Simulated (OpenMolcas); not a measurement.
# HF/def2-TZVPD run of AsH3 (SMILES [AsH3])

What is the energy change on altering one bond length of AsH3 at HF/def2-TZVPD? 

Program for the calculation: OpenMolcas 26.06.

**Measured values to compare with.**

NIST CCCBDB quotes, for the gas: dipole moment 0.2 D.

The results are compared with them further down.

## Step 1: The molecule

The species is AsH3 (4 atoms), meant as a singlet with charge 0. As SMILES, `[AsH3]`. Geometry: relaxed at PBE0-D4/def2-TZVP.

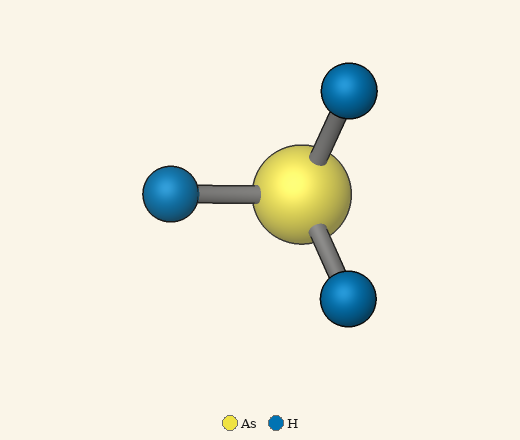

Viewed from a chosen angle; arsenic yellow, hydrogen blue.

## Step 2: A single-point energy at HF/def2-TZVPD

mol.xyz reads:

```xyz
4

As    -0.215800     0.487600    -0.346000
H      0.349900     0.630300     1.059400
H     -1.068000    -0.705500     0.061100
H      0.933900    -0.412500    -0.774500
```

job.input reads:

```
* AsH3 Hartree-Fock
&GATEWAY
BasLib = $CurrDir
Coord = mol.xyz
Basis = def2-TZVPD
Group = NoSym
&SEWARD
&SCF
PrOrbitals = 0
```

The basis set def2-TZVPD is read from a file made from the Basis Set Exchange's data (not shown).

On the command line:

```bash
$ export MOLCAS_MEM=1860
$ pymolcas job.input > job.log
```

The log of the run:

```text
--- Start Module: gateway ---
[...]
--- Stop Module: gateway /rc=_RC_ALL_IS_WELL_ ---
--- Start Module: seward ---
[...]
      Basis functions           81
--- Stop Module: seward /rc=_RC_ALL_IS_WELL_ ---
[...]
--- Start Module: scf ---
[...]
       Convergence after   9 Iterations
[...]
::    Total SCF energy                              -2235.9311830793
[...]
      Total spin, S                                     0.0000000000
[...]
      Total electronic charge=   36.000000
      Total            charge=   -0.000000
[...]
      Dipole Moment (debye):
      Origin of the operator (angstrom)=   -0.2046    0.4624   -0.3281
                   X=  1.1699E-01               Y= -2.6449E-01               Z=  1.8766E-01           Total=  3.4476E-01
      Quadrupole Moment (debye*angstrom):
[...]
--- Stop Module: scf /rc=_RC_ALL_IS_WELL_ ---
[...]
```

It took 3.6 s on 1 thread of Arm Neoverse V2, shared host; peak memory 0.45 GiB.

## Step 3: The distorted shape

mol.xyz reads:

```xyz
4

As    -0.781510     0.344897    -1.751425
H      0.349900     0.630300     1.059400
H     -1.633710    -0.848203    -1.344325
H      0.368190    -0.555203    -2.179925
```

job.inp reads:

```
&gateway
baslib = $CurrDir
coord = mol.xyz
basis = def2-TZVPD
group = NoSym
&seward
&scf
prorbitals = 0
```

The basis set def2-TZVPD is read from a file made from the Basis Set Exchange's data (not shown).

On the command line:

```bash
$ export MOLCAS_MEM=1860
$ pymolcas job.inp > job.log
```

The log of the run:

```text
--- Start Module: gateway ---
[...]
--- Stop Module: gateway /rc=_RC_ALL_IS_WELL_ ---
--- Start Module: seward ---
[...]
      Basis functions           81
--- Stop Module: seward /rc=_RC_ALL_IS_WELL_ ---
[...]
--- Start Module: scf ---
[...]
       Convergence after  13 Iterations
[...]
::    Total SCF energy                              -2235.7663512590
[...]
      Total spin, S                                     0.0000000000
[...]
      Total electronic charge=   36.000000
      Total            charge=   -0.000000
[...]
      Dipole Moment (debye):
      Origin of the operator (angstrom)=   -0.7630    0.3215   -1.7154
                   X= -1.0620E+00               Y= -8.2283E-01               Z= -2.8328E+00           Total=  3.1352E+00
      Quadrupole Moment (debye*angstrom):
[...]
--- Stop Module: scf /rc=_RC_ALL_IS_WELL_ ---
[...]
```

It took 4.2 s on 1 thread of Arm Neoverse V2, shared host; peak memory 0.45 GiB.

## Step 4: Outcome

Level: HF/def2-TZVPD.

| quantity | value |
| --- | --- |
| first shape: total energy | -2235.93118 Eh |
| first shape: dipole moment | 0.34 D |
| first shape: HOMO energy | -10.38 eV |
| first shape: LUMO energy | 2.07 eV |
| first shape: HOMO–LUMO gap | 12.45 eV |
| distorted shape: total energy | -2235.76635 Eh |
| distorted shape: dipole moment | 3.14 D |
| distorted shape: HOMO energy | -8.37 eV |
| distorted shape: LUMO energy | -1.33 eV |
| distorted shape: HOMO–LUMO gap | 7.04 eV |
| energy change with the As1–H2 bond stretched from 1.522 to 3.043 Å | 4.485 eV |

**Reading.** One bond (distorted shape) is far stretched, which a spin-restricted single reference describes badly; a broken-symmetry solution may lie lower. With the As1–H2 bond stretched from 1.522 to 3.043 Å the energy rises by 4.49 eV (433 kJ/mol). The first shape isn't relaxed at this level, so the change isn't measured from a minimum. A restricted reference can't describe the breaking bond well at this length. Mulliken charges (first shape) run from -0.40 on As1 to +0.13 on H3; in a basis this large or diffuse they mean little. Experiment gives 0.20 D for the dipole moment (NIST CCCBDB), so the computed value is 0.14 D (72 %) too high.
